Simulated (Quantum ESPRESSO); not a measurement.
**Tuning a hybrid functional on GaN**

Aim: the gap of GaN for a series of mixing parameters, and the slope.

Method: DFT PBE, scalar-relativistic, plane waves, PseudoDojo norm-conserving pseudopotentials, table sr-pbe-0.4.1-standard, in the first sound run; inputs show where later runs differ, in Quantum ESPRESSO 7.5.

The database entry behind the starting cell differs from later determinations by our own check (about 0.3 % short, ideal inner coordinate), so it need not match the best structure at ambient conditions.

### Step 1. The structure

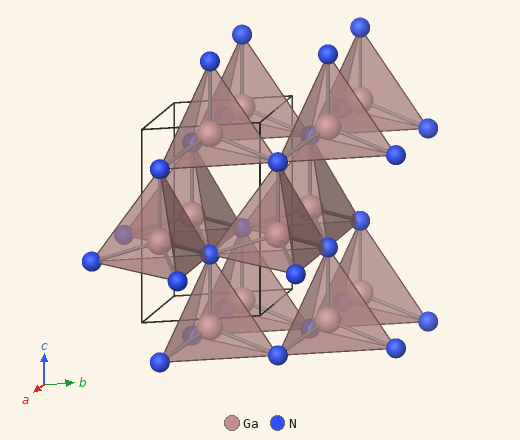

The starting structure, seen slightly off an axis (gallium pink, nitrogen blue). 2×2×1 cells are drawn. Some periodic images of atoms are drawn too.

As a file:

```cif
data_structure
_symmetry_space_group_name_H-M 'P 1'
_symmetry_Int_Tables_number 1
_cell_length_a 3.1800
_cell_length_b 3.1800
_cell_length_c 5.1660
_cell_angle_alpha 90.000
_cell_angle_beta 90.000
_cell_angle_gamma 120.000
_cell_volume 45.24
loop_
_atom_site_label
_atom_site_type_symbol
_atom_site_fract_x
_atom_site_fract_y
_atom_site_fract_z
_atom_site_occupancy
Ga1 Ga 0.33333 0.66667 0.00000 1
Ga2 Ga 0.66667 0.33333 0.50000 1
N3 N 0.33333 0.66667 0.37500 1
N4 N 0.66667 0.33333 0.87500 1
```

### Step 2. Ground state

The semilocal ground state, on a finer mesh, as the point of departure.

The input, scf.in:

```
 &control
    calculation='scf',
    prefix='x',
    outdir='./tmp',
    pseudo_dir='./pseudo',
    tprnfor=.true.,
    tstress=.true.,
 /
 &system
    ibrav=0,
    nat=4,
    ntyp=2,
    ecutwfc=84.0,
    occupations='fixed',
    nbnd=20,
 /
 &electrons
    conv_thr=1.0d-12,
    mixing_beta=0.7,
    electron_maxstep=100,
 /
ATOMIC_SPECIES
 Ga     69.7230  Ga.upf
 N      14.0070  N.upf
CELL_PARAMETERS angstrom
     3.180000000    0.000000000    0.000000000
    -1.590000000    2.753961000    0.000000000
     0.000000000    0.000000000    5.166000000
ATOMIC_POSITIONS crystal
 Ga     0.333333000   0.666667000   0.000000000
 Ga     0.666667000   0.333333000   0.500000000
 N      0.333333000   0.666667000   0.375000000
 N      0.666667000   0.333333000   0.875000000
K_POINTS automatic
 12 12 6 0 0 0
```

Run with:

```bash
OMP_NUM_THREADS=1 mpirun -n 4 pw.x -nk 4 -in scf.in > scf.out
```

Output:

```text
Program PWSCF v.7.5

     This program is part of the open-source Quantum ESPRESSO suite
     for quantum simulation of materials; please cite
         "P. Giannozzi et al., J. Phys.:Condens. Matter 21 395502 (2009);
         "P. Giannozzi et al., J. Phys.:Condens. Matter 29 465901 (2017);
         "P. Giannozzi et al., J. Chem. Phys. 152 154105 (2020);
     in publications or presentations arising from this work. More details at

     Message from routine setup:
     using ibrav=0 with symmetry is DISCOURAGED, use correct ibrav instead

     G-vector sticks info
     --------------------
     sticks:   dense  smooth     PW     G-vecs:    dense   smooth      PW
     Sum         847     847    253                31863    31863    5107

     Using Slab Decomposition

     bravais-lattice index     =            0
     lattice parameter (alat)  =       6.0093  a.u.
     unit-cell volume          =     305.3064 (a.u.)^3
     number of atoms/cell      =            4
     number of atomic types    =            2
     number of electrons       =        36.00
     number of Kohn-Sham states=           20
     kinetic-energy cutoff     =      84.0000  Ry
     charge density cutoff     =     336.0000  Ry
     scf convergence threshold =      1.0E-12
     mixing beta               =       0.7000
     number of iterations used =            8  plain     mixing
     Exchange-correlation= PBE
                           (   1   4   3   4   0   0   0)

     celldm(1)=   6.009329  celldm(2)=   0.000000  celldm(3)=   0.000000
     celldm(4)=   0.000000  celldm(5)=   0.000000  celldm(6)=   0.000000

     crystal axes: (cart. coord. in units of alat)
               a(1) = (   1.000000   0.000000   0.000000 )
               a(2) = (  -0.500000   0.866025   0.000000 )
               a(3) = (   0.000000   0.000000   1.624528 )

     reciprocal axes: (cart. coord. in units 2 pi/alat)
               b(1) = (  1.000000  0.577350 -0.000000 )
               b(2) = (  0.000000  1.154700  0.000000 )
               b(3) = (  0.000000 -0.000000  0.615563 )

     PseudoPot. # 1 for Ga read from file:
     ./pseudo/Ga.upf
     Pseudo is Norm-conserving + core correction, Zval = 13.0
     Using radial grid of 1902 points,  6 beta functions with:
                l(1) =   0
                l(2) =   0
                l(3) =   1
                l(4) =   1
                l(5) =   2
                l(6) =   2

     PseudoPot. # 2 for N  read from file:
     ./pseudo/N.upf
     Pseudo is Norm-conserving + core correction, Zval =  5.0
     Using radial grid of 1058 points,  4 beta functions with:
                l(1) =   0
                l(2) =   0
                l(3) =   1
                l(4) =   1

     atomic species   valence    mass     pseudopotential
     Ga               13.00    69.72300     Ga( 1.00)
     N                 5.00    14.00700     N ( 1.00)

     12 Sym. Ops. (no inversion) found ( 6 have fractional translation)

   Cartesian axes

     site n.     atom                  positions (alat units)
         1        Ga     tau(   1) = (  -0.0000005   0.5773506   0.0000000  )
         2        Ga     tau(   2) = (   0.5000005   0.2886749   0.8122642  )
         3        N      tau(   3) = (  -0.0000005   0.5773506   0.6091981  )
         4        N      tau(   4) = (   0.5000005   0.2886749   1.4214623  )

     number of k points=    76
                       cart. coord. in units 2pi/alat
        k(    1) = (   0.0000000   0.0000000   0.0000000), wk =   0.0023148
        k(    2) = (   0.0000000   0.0000000   0.1025939), wk =   0.0046296
        k(    3) = (   0.0000000   0.0000000   0.2051878), wk =   0.0046296
        k(    4) = (   0.0000000   0.0000000  -0.3077816), wk =   0.0023148
        k(    5) = (   0.0000000   0.0962250   0.0000000), wk =   0.0138889
        k(    6) = (   0.0000000   0.0962250   0.1025939), wk =   0.0277778
        k(    7) = (   0.0000000   0.0962250   0.2051878), wk =   0.0277778
        k(    8) = (   0.0000000   0.0962250  -0.3077816), wk =   0.0138889
        k(    9) = (   0.0000000   0.1924501   0.0000000), wk =   0.0138889
        k(   10) = (   0.0000000   0.1924501   0.1025939), wk =   0.0277778
        k(   11) = (   0.0000000   0.1924501   0.2051878), wk =   0.0277778
        k(   12) = (   0.0000000   0.1924501  -0.3077816), wk =   0.0138889
        k(   13) = (   0.0000000   0.2886751   0.0000000), wk =   0.0138889
        k(   14) = (   0.0000000   0.2886751   0.1025939), wk =   0.0277778
        k(   15) = (   0.0000000   0.2886751   0.2051878), wk =   0.0277778
        k(   16) = (   0.0000000   0.2886751  -0.3077816), wk =   0.0138889
[...]
k(   69) = (   0.2500000   0.5292377   0.0000000), wk =   0.0277778
        k(   70) = (   0.2500000   0.5292377   0.1025939), wk =   0.0555556
        k(   71) = (   0.2500000   0.5292377   0.2051878), wk =   0.0555556
        k(   72) = (   0.2500000   0.5292377  -0.3077816), wk =   0.0277778
        k(   73) = (   0.3333333   0.5773502   0.0000000), wk =   0.0046296
        k(   74) = (   0.3333333   0.5773502   0.1025939), wk =   0.0092593
        k(   75) = (   0.3333333   0.5773502   0.2051878), wk =   0.0092593
        k(   76) = (   0.3333333   0.5773502  -0.3077816), wk =   0.0046296

     Dense  grid:    31863 G-vectors     FFT dimensions: (  36,  36,  60)

     Initial potential from superposition of free atoms

     starting charge      35.9946, renormalised to      36.0000
     Starting wfcs are   26 randomized atomic wfcs

     per-process dynamical memory:    47.1 Mb

     Self-consistent Calculation

     iteration #  1     ecut=    84.00 Ry     beta= 0.70
     Davidson diagonalization with overlap
     ethr =  1.00E-02,  avg # of iterations =  2.6

     total energy              =    -347.04110253 Ry
     estimated scf accuracy    <       1.04323951 Ry

     iteration #  2     ecut=    84.00 Ry     beta= 0.70
     Davidson diagonalization with overlap
     ethr =  2.90E-03,  avg # of iterations =  3.1

     total energy              =    -347.36899538 Ry
     estimated scf accuracy    <       0.89914082 Ry

     iteration #  3     ecut=    84.00 Ry     beta= 0.70
     Davidson diagonalization with overlap
     ethr =  2.50E-03,  avg # of iterations =  2.0

     negative rho (up, down):  1.826E-06 0.000E+00

     total energy              =    -347.50337442 Ry
     estimated scf accuracy    <       0.01528175 Ry

     iteration #  4     ecut=    84.00 Ry     beta= 0.70
     Davidson diagonalization with overlap
     ethr =  4.24E-05,  avg # of iterations =  5.4

     total energy              =    -347.51718188 Ry
[...]
ethr =  1.00E-13,  avg # of iterations =  1.5

     End of self-consistent calculation

          k = 0.0000 0.0000 0.0000 (  3995 PWs)   bands (ev):

    -5.2385  -4.3389  -2.7823  -2.7619  -2.7619  -2.6998  -2.6998  -2.5157
    -2.5157  -2.4143  -2.4143  -1.1087   3.6743   9.7444   9.7445  10.7426
    10.8027  10.8027  12.8096  15.1419

          k = 0.0000 0.0000 0.1026 (  3971 PWs)   bands (ev):

    -5.1567  -4.3673  -2.7606  -2.7606  -2.7591  -2.7065  -2.7065  -2.5063
    -2.5063  -2.4187  -2.4187  -1.3998   4.1889   9.8120   9.8120   9.9464
    10.7285  10.7285  13.4760  15.1965

          k = 0.0000 0.0000 0.2052 (  3988 PWs)   bands (ev):

    -4.9400  -4.4706  -2.7545  -2.7545  -2.7230  -2.7230  -2.6629  -2.4828
    -2.4828  -2.4326  -2.4326  -1.9626   5.4165   8.5090   9.9989   9.9990
    10.5281  10.5282  14.4679  15.2829

          k = 0.0000 0.0000-0.3078 (  3988 PWs)   bands (ev):

    -4.6751  -4.6751  -2.7413  -2.7413  -2.7413  -2.7413  -2.4554  -2.4554
    -2.4554  -2.4554  -2.4184  -2.4184   6.9377   6.9377  10.2601  10.2602
    10.2602  10.2602  15.1278  15.1278

          k = 0.0000 0.0962 0.0000 (  3975 PWs)   bands (ev):

    -5.1704  -4.3225  -2.7739  -2.7520  -2.7406  -2.6922  -2.6861  -2.5214
    -2.5165  -2.4261  -2.4127  -1.0589   3.7740   9.2307   9.5981  10.1846
    10.6740  10.7421  13.3773  15.5769

          k = 0.0000 0.0962 0.1026 (  3962 PWs)   bands (ev):

    -5.0914  -4.3481  -2.7632  -2.7502  -2.7280  -2.6984  -2.6929  -2.5093
    -2.5071  -2.4321  -2.4175  -1.3441   4.2737   9.3043   9.6385   9.6700
    10.5346  10.6603  13.8647  15.6249

          k = 0.0000 0.0962 0.2052 (  3964 PWs)   bands (ev):

    -4.8832  -4.4425  -2.7492  -2.7432  -2.7163  -2.7098  -2.6449  -2.4836
    -2.4741  -2.4510  -2.4322  -1.8988   5.4641   8.3839   9.5520   9.8696
    10.2436  10.4409  14.7584  15.6830

          k = 0.0000 0.0962-0.3078 (  3978 PWs)   bands (ev):

    -4.6324  -4.6324  -2.7345  -2.7344  -2.7289  -2.7289  -2.5033  -2.5032
    -2.4558  -2.4558  -2.3340  -2.3340   6.9226   6.9226   9.8843   9.8843
    10.1503  10.1503  15.4589  15.4589

          k = 0.0000 0.1925 0.0000 (  3967 PWs)   bands (ev):

[...]
10.4523  10.5650  14.3190  16.4155

          k = 0.0000 0.1925 0.1026 (  3963 PWs)   bands (ev):

[...]
10.2957  10.4663  14.5870  16.4594

          k = 0.0000 0.1925 0.2052 (  3972 PWs)   bands (ev):

[...]
9.8022  10.2046  15.2606  16.4545

          k = 0.0000 0.1925-0.3078 (  3958 PWs)   bands (ev):

[...]
9.8644   9.8645  16.0244  16.0244

          k = 0.0000 0.2887 0.0000 (  3955 PWs)   bands (ev):

[...]
10.0593  10.3140  15.1705  16.8102

          k = 0.0000 0.2887 0.1026 (  3970 PWs)   bands (ev):

[...]
10.0122  10.1975  15.1807  16.8850

          k = 0.0000 0.2887 0.2052 (  3963 PWs)   bands (ev):

[...]
9.5890   9.8924  15.4518  16.7699

          k = 0.0000 0.2887-0.3078 (  3962 PWs)   bands (ev):

[...]
9.5021   9.5021  16.1035  16.1035

          k = 0.0000 0.3849 0.0000 (  3957 PWs)   bands (ev):

[...]
k = 0.0000 0.3849 0.1026 (  3973 PWs)   bands (ev):

[...]
k = 0.0000 0.3849 0.2052 (  3977 PWs)   bands (ev):

[...]
k = 0.0000 0.3849-0.3078 (  3982 PWs)   bands (ev):

[...]
k = 0.0000 0.4811 0.0000 (  3976 PWs)   bands (ev):

[...]
k = 0.0000 0.4811-0.3078 (  3980 PWs)   bands (ev):

[...]
k = 0.0000-0.5774 0.0000 (  3992 PWs)   bands (ev):

[...]
k = 0.0000-0.5774 0.1026 (  3984 PWs)   bands (ev):

[...]
k = 0.0000-0.5774 0.2052 (  3968 PWs)   bands (ev):

[...]
k = 0.0000-0.5774-0.3078 (  3968 PWs)   bands (ev):

[...]
k = 0.0833 0.1443-0.3078 (  3976 PWs)   bands (ev):

[...]
k = 0.0833 0.2406-0.3078 (  3958 PWs)   bands (ev):

[...]
k = 0.0833 0.3368-0.3078 (  3972 PWs)   bands (ev):

[...]
k = 0.0833 0.4330-0.3078 (  3966 PWs)   bands (ev):

[...]
k = 0.0833 0.5292-0.3078 (  3968 PWs)   bands (ev):

[...]
k = 0.1667 0.2887-0.3078 (  3966 PWs)   bands (ev):

[...]
k = 0.1667 0.3849-0.3078 (  3970 PWs)   bands (ev):

[...]
k = 0.1667 0.4811-0.3078 (  3968 PWs)   bands (ev):

[...]
k = 0.1667 0.5774-0.3078 (  3970 PWs)   bands (ev):

[...]
k = 0.2500 0.4330 0.1026 (  3960 PWs)   bands (ev):

[...]
k = 0.2500 0.4330 0.2052 (  3978 PWs)   bands (ev):

[...]
k = 0.2500 0.4330-0.3078 (  3972 PWs)   bands (ev):

[...]
k = 0.2500 0.5292 0.0000 (  3957 PWs)   bands (ev):

[...]
8.2753   8.3945  16.1616  18.1349

          k = 0.2500 0.5292 0.1026 (  3968 PWs)   bands (ev):

[...]
8.1385   8.6688  16.4019  17.9038

          k = 0.2500 0.5292 0.2052 (  3968 PWs)   bands (ev):

[...]
8.6100   9.2175  16.7002  17.4781

          k = 0.2500 0.5292-0.3078 (  3984 PWs)   bands (ev):

[...]
9.2536   9.2536  16.9011  16.9012

          k = 0.3333 0.5774 0.0000 (  3987 PWs)   bands (ev):

    -4.2262  -4.2262  -2.7694  -2.5595  -2.5595  -2.5403  -2.5286  -2.5286
    -2.4811  -2.4342  -0.6853  -0.6853   5.4608   5.4609   5.4778   7.7699
     7.7700   8.0943  15.9640  18.6979

          k = 0.3333 0.5774 0.1026 (  3966 PWs)   bands (ev):

    -4.2148  -4.2148  -2.7509  -2.5933  -2.5933  -2.5426  -2.5013  -2.5013
    -2.4833  -2.4529  -0.6822  -0.6822   5.1830   5.1830   5.6138   7.8502
     8.1997   8.1998  16.3243  18.4238

          k = 0.3333 0.5774 0.2052 (  3969 PWs)   bands (ev):

    -4.1916  -4.1916  -2.6994  -2.6314  -2.6314  -2.5645  -2.4887  -2.4862
    -2.4764  -2.4764  -0.6758  -0.6758   4.7775   4.7775   6.0029   7.2636
     8.9455   8.9455  17.1978  17.7234

          k = 0.3333 0.5774-0.3078 (  3942 PWs)   bands (ev):

    -4.1797  -4.1797  -2.6470  -2.6470  -2.6280  -2.6279  -2.4937  -2.4937
    -2.4677  -2.4677  -0.6726  -0.6726   4.6143   4.6143   6.5878   6.5878
     9.3023   9.3024  17.3306  17.3307

     highest occupied, lowest unoccupied level (ev):    10.8027   12.8096

!    total energy              =    -347.51959146 Ry
     estimated scf accuracy    <          1.8E-13 Ry

     The total energy is the sum of the following terms:
     one-electron contribution =    -104.36864561 Ry
     hartree contribution      =      87.16603691 Ry
     xc contribution           =     -96.31004061 Ry
     ewald contribution        =    -234.00694216 Ry

     convergence has been achieved in  18 iterations

     Forces acting on atoms (cartesian axes, Ry/au):

     atom    1 type  1   force =     0.00000000   -0.00000000   -0.00534333
     atom    2 type  1   force =     0.00000000    0.00000000   -0.00534333
     atom    3 type  2   force =     0.00000000    0.00000000    0.00534333
     atom    4 type  2   force =    -0.00000000   -0.00000000    0.00534333

     Total force =     0.010687     Total SCF correction =     0.000000

     Computing stress (Cartesian axis) and pressure

          total   stress  (Ry/bohr**3)                   (kbar)     P=       74.69
   0.00045935  -0.00000000  -0.00000000           67.57       -0.00       -0.00
  -0.00000000   0.00045935  -0.00000000           -0.00       67.57       -0.00
  -0.00000000  -0.00000000   0.00060455           -0.00       -0.00       88.93

     Writing all to output data dir ./tmp/x.save/ :
     XML data file, charge density, pseudopotentials, collected wavefunctions

   JOB DONE.
```

Wall time 21 s (4 MPI ranks of Intel Xeon 6975P-C (Granite Rapids), shared host); peak memory 0.09 GiB.

Numbers from this step:

```yaml
free_energy: -4728.2449 eV
energy_per_atom: -1182.0612 eV
volume_per_atom: 11.31 Å³
pressure: 7.469 GPa
gap_on_the_ground_state_mesh: 2.007 eV
```

Force by atom:

```tsv
atom	x (eV/Å)	y (eV/Å)	z (eV/Å)	size
Ga1	0.000	0.000	-0.137	0.137
Ga2	0.000	0.000	-0.137	0.137
N3	0.000	0.000	0.137	0.137
N4	0.000	0.000	0.137	0.137
```

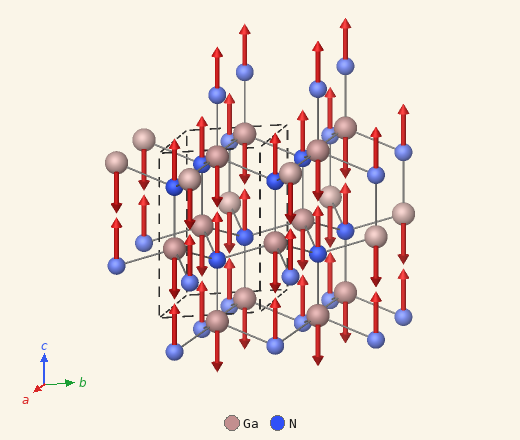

Force as arrows, the longest 0.137 eV/Å. 2×2×1 cells are drawn. Some periodic images of atoms are drawn too.

[end of part 1 of 3]

[Launcher and loader lines and one remark on files are left out of these logs.]

[Logs are printed without paths, hosts, clocks, repeated set-up lines and the standing remarks that a program may print on its own settings, such as how far it seeks lower states.]

[Hosts, paths, dates, database ids (printed as entryN), source tags and the programs' standing remarks are cut or masked in the printed files.]
